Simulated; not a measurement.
## Run report: TiO2, single-point calculation

- system: TiO2 (6 atoms in the cell)
- method: DFT LDA, scalar-relativistic, plane waves, PAW, no spin polarisation

The structure was made by swapping elements on the sites of another compound; it need not be a known phase. It belongs to a series of runs on one base structure; here: band edges sought over the zone. Figures and captions count atoms from 1; the log counts them from 0 in places.

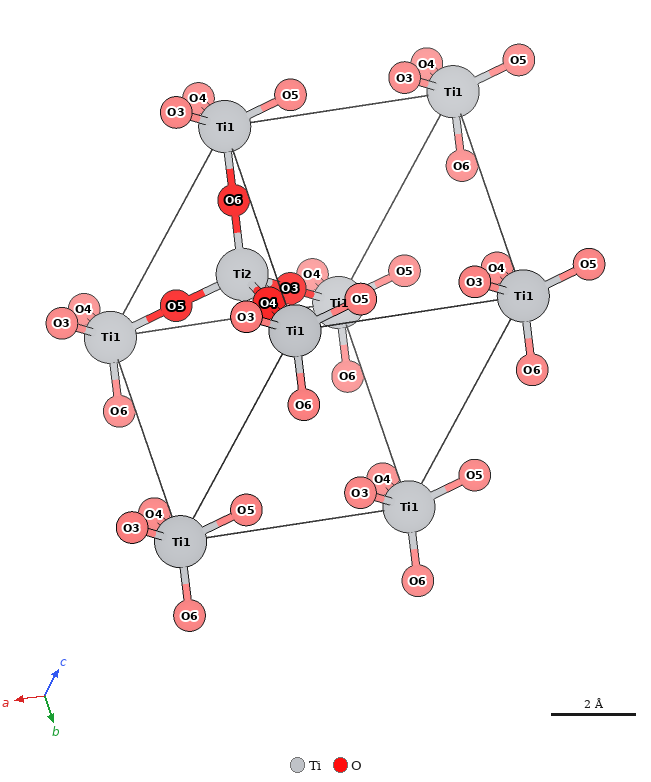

**Figure 1.** The input geometry (ball-and-stick view of the cell of the calculation, seen at an oblique angle; neighbours outside the cell are drawn fainter; atoms are numbered from 1 in the order of the input). Near neighbours in the crystal (not all of them lie inside the picture): Ti has 4 O at 1.79 Å; O has 2 Ti at 1.79 Å.

**The input**
```yaml
crystal:
  lattice:
    - [-2.922416114, 2.922416114, 4.1393619657]
    - [2.922416114, -2.922416114, 4.1393619657]
    - [2.922416114, 2.922416114, -4.1393619657]
  atoms:
    - { symbol: Ti, position: [0.0, 0.0, 0.0] }
    - { symbol: Ti, position: [0.75, 0.25, 0.5] }
    - { symbol: O, position: [0.375, 0.1239629948, 0.2489629948] }
    - { symbol: O, position: [0.8739629948, 0.625, 0.7489629948] }
    - { symbol: O, position: [0.8760370052, 0.125, 0.2510370052] }
    - { symbol: O, position: [0.875, 0.1260370052, 0.7510370052] }
basis:
  ecutwfc: 420
kpoints:
  mp_grid: { grid: [6, 6, 6] }
  band_path: { path: [VBM, CBM], npoints: 2 }
hamiltonian:
  xc: lda
scf:
  occupations: { method: gaussian, width: 0.02 }
output:
  forces: true
  stress: true
  eigenvalues: true
checkpoint:
  read: start.run
  write: ck
  compress: false
  write_wavefunctions: false
  write_every: 100000
```

Hardware: 1 thread of Arm Neoverse V1, 24 GiB of memory available, shared host.

Launch command:
```bash
dft run input.yaml --threads 1 --pin off --max-ram 2560MiB --backend cpu --events-out ev --progress --plain --runs-dir out
```

**What the program printed**
```
Engine: dft, aarch64-unknown-linux-gnu
Pseudopotentials: kind: paw
Pseudopotential: Ti, paw, valence charge 12, recommended cutoff 420 eV (normal), Ti.paw
Pseudopotential: O, paw, valence charge 6, recommended cutoff 420 eV (normal), O.paw
Functional definition: SPW92
  exchange = slater_x
  correlation = pw_c
Crystal: 6 atoms, lattice volume = 141.409 Å³
Basis set: ecut = 420 eV, 2733 PW (Γ)
Bands: 30, of which v1, the nominal top of the filled ones, is band 24 counted from 1 (23 counted from 0)
Symmetry: 8 space group operations
Space group: I-42d (ITA 122), of the structure as read, at distance tolerance 5.2e-5 Å
k-points: 30 of 216 (time reversal used)
Non-local potential: Ti, projectors of the file, l = 0: 3, l = 1: 2, l = 2: 3, l = 3: 1
Non-local potential: O, projectors of the file, l = 0: 2, l = 1: 2, l = 2: 1
PAW form: soft (Blöchl's): semilocal exchange-correlation on the pseudo side does not see the compensation charge
PAW frozen core: Ti, regenerated for the run's functional, and the local potential with it (the file was generated under x = pbe(κ = 0.804, μ = 0.2195149727645171), c = pbe(β = 0.06672455060314922))
PAW frozen core: O, regenerated for the run's functional, and the local potential with it (the file was generated under x = pbe(κ = 0.804, μ = 0.2195149727645171), c = pbe(β = 0.06672455060314922))
PAW one-centre angular grid: Ti, 590 points (default); XC on 64 Gauss nodes
PAW one-centre angular grid: O, 110 points (default); XC on 64 Gauss nodes
Initial density: read from a saved state, or passed on in memory by an earlier SCF of this step, an earlier step, the calling program or the single point that the run made first
Initial wavefunctions: pseudopotential atomic-orbital guess
Functional: x = slater, c = lda
iter 1 solved again at ethr=1.61e-8 eV; its pass at ethr=3.10e-3 eV (dr2=7.73e-6 eV) is discarded
SCF iter   1: F=—  HF=-7129.220310 eV  |F-HF|=—  |Δ(HF+E_count)|=         —  Δρ=1.92e-7  dr2=7.16e-11  ethr=1.61e-8  ⟨swp⟩=3.2  Hψ=6574  notcnv=0
eigensolver tolerance schedule: the retry pair's looser diagonalisation over-reported the residual by 107925.98 of it (diagonalisation noise at 1.27 of the residual, at the tolerance the schedule requests for it); recorded, not acted on — ethr = c·dr2/N_el stays at c = 1.0e-1
preconditioner: auto → Resta (q_TF=auto, 2.279 Å⁻¹)  ε∞=4.0  [insulator: Δε(μ)=3.368 eV  Ē_g=10.138 eV  σ=0.020 eV  W_gap=1.00  n_scr=26 (ndim 8)  ℏωp=17.7 eV  f_vac=0.430  D(μ)=0.00/eV (n_scr^D=0)  ε∞_Penn≈4.0]
SCF iter   2: F=-7129.220310 eV  HF=-7129.220310 eV  |F-HF|=2.88e-10  |Δ(HF+E_count)|=  7.83e-10  Δρ=1.30e-7  dr2=3.65e-11  ethr=1.00e-12  ⟨swp⟩=6.2  Hψ=2826  notcnv=0
SCF 1 converged in 2 iterations: F = -7129.220310 eV  dr2 = 3.65e-11
  greatest PAW one-centre occupation: 0.999 electrons in one spin orbital (limit 2), on the Ti atom at site 1 (counted from 0), in its partial waves of l = 0
NSCF: frozen V_eff on 30 k-points
NSCF: frozen V_eff on 30 k-points
NSCF: frozen V_eff on 30 k-points
NSCF: frozen V_eff on 22 k-points
NSCF: frozen V_eff on 8 k-points
NSCF: frozen V_eff on 8 k-points
NSCF: frozen V_eff on 8 k-points
NSCF: frozen V_eff on 4 k-points
NSCF: frozen V_eff on 3 k-points
SCF converged after 2 iterations
Free energy (F): -7129.220310 eV
Harris-Foulkes:  -7129.220310 eV  (|F-HF|=2.88e-10)
Internal energy: -7129.220310 eV  (E = F + TS)
E sigma→0 (E₀):  -7129.220310 eV
Fermi energy:    0.890346 eV
--- Per-component energies (eV) ---
  E_band       = -798.783674
  E_kinetic    = 1242.860851
  E_local      = -6468.020472  (includes V_loc(G=0)·N_el)
  E_nonlocal   = 214.976034
  E_hartree    = 2655.765966
  E_xc         = -481.635160
  E_vxc        = -614.002137  (∫ρ·V_xc dr)
  E_paw        = -2583.877340  (= ΣΔE_a)
  E_vpaw       = -486.140350  (= ΣTr[D̂ρ^β])
  E_aug_tail   = 0.010260  (compensation charges beyond the density's cutoff)
  E_ewald      = -1710.340036
  E_core_change = 1.039587  (= ΣΔE_core)
  E_smearing   = -0.000000  (= −TS)
  E_closure    = -0.000000  (closes the sum)
  Σ components = -7129.220310   (vs F -7129.220310, Δ=0.00e0)
--- Forces (eV/Å), atoms counted from 1 ---
  atom   1  Ti     0.00000000     0.00000000    -0.00000000
  atom   2  Ti     0.00000000    -0.00000000    -0.00000000
  atom   3  O      0.00042841     0.00000000     0.00000000
  atom   4  O      0.00000000     0.00042841     0.00000000
  atom   5  O      0.00000000    -0.00042841     0.00000000
  atom   6  O     -0.00042841     0.00000000     0.00000000
  max |Σ_I F_I| component: 3.63e-18 eV/Å
--- Stress (GPa, compression-positive) ---
        0.045372      -0.000000      -0.000000
       -0.000000       0.045372       0.000000
        0.000000       0.000000       0.007228
  P = ⅓ Tr σ = 0.0327 GPa (0.327 kbar)
--- Band table (eV; the first three rows and the last of 30) ---
  k-point 0: bands = ["-55.3611", "-55.3520", "-32.1528", "-32.1523", "-32.1523", "-32.0317", "-32.0316", "-32.0316", "-16.5702", "-15.8613", "-15.8613", "-15.8597", "-3.8966", "-3.8966", "-3.8927", "-3.5585", "-3.3889", "-3.3843", "-2.0839", "-2.0827", "-2.0827", "-0.7980", "-0.7958", "-0.7958", "2.5742", "2.5748", "3.5971", "3.6021", "3.6021", "4.5007"]
  k-point 1: bands = ["-55.3605", "-55.3526", "-32.1551", "-32.1546", "-32.1443", "-32.0398", "-32.0293", "-32.0292", "-16.5236", "-15.9099", "-15.8615", "-15.8601", "-3.8906", "-3.8477", "-3.8441", "-3.5798", "-3.3409", "-3.2708", "-2.2145", "-2.1190", "-2.1178", "-1.0973", "-0.9083", "-0.9065", "2.7349", "2.9131", "3.6682", "3.8564", "3.8615", "4.8441"]
  k-point 2: bands = ["-55.3588", "-55.3543", "-32.1594", "-32.1591", "-32.1226", "-32.0623", "-32.0248", "-32.0248", "-16.3957", "-16.0415", "-15.8618", "-15.8610", "-3.8584", "-3.7346", "-3.7321", "-3.6702", "-3.1639", "-2.9291", "-2.5253", "-2.2159", "-2.2148", "-1.7359", "-1.0975", "-1.0965", "3.1145", "3.6520", "3.7232", "4.4711", "4.4760", "5.1086"]
  k-point 29: bands = ["-55.3565", "-55.3565", "-32.1611", "-32.1611", "-32.0929", "-32.0929", "-32.0226", "-32.0226", "-16.2188", "-16.2188", "-15.8624", "-15.8624", "-3.7779", "-3.7779", "-3.6682", "-3.6682", "-2.8771", "-2.8771", "-2.3938", "-2.3938", "-2.2831", "-2.2831", "-1.1740", "-1.1740", "3.5188", "3.5188", "4.4429", "4.4429", "4.9287", "4.9287"]
```

**Results in brief**

```json
{"quantity": "outcome", "value": "converged"}
{"quantity": "space group (tolerance 0.01 Å)", "value": "I-42d (122)"}
{"quantity": "electrons treated", "value": "48"}
{"quantity": "free energy", "value": "−7129.2203 eV"}
{"quantity": "Fermi energy", "value": "0.890 eV"}
{"quantity": "gap on the k-point mesh", "value": "3.37 eV"}
{"quantity": "gap on the band path", "value": "3.37 eV"}
{"quantity": "pressure", "value": "0.03 GPa"}
{"quantity": "largest force (length of the vector)", "value": "under 0.001 eV/Å"}
{"quantity": "wall time", "value": "34 s"}
{"quantity": "peak memory", "value": "0.36 GiB"}
```
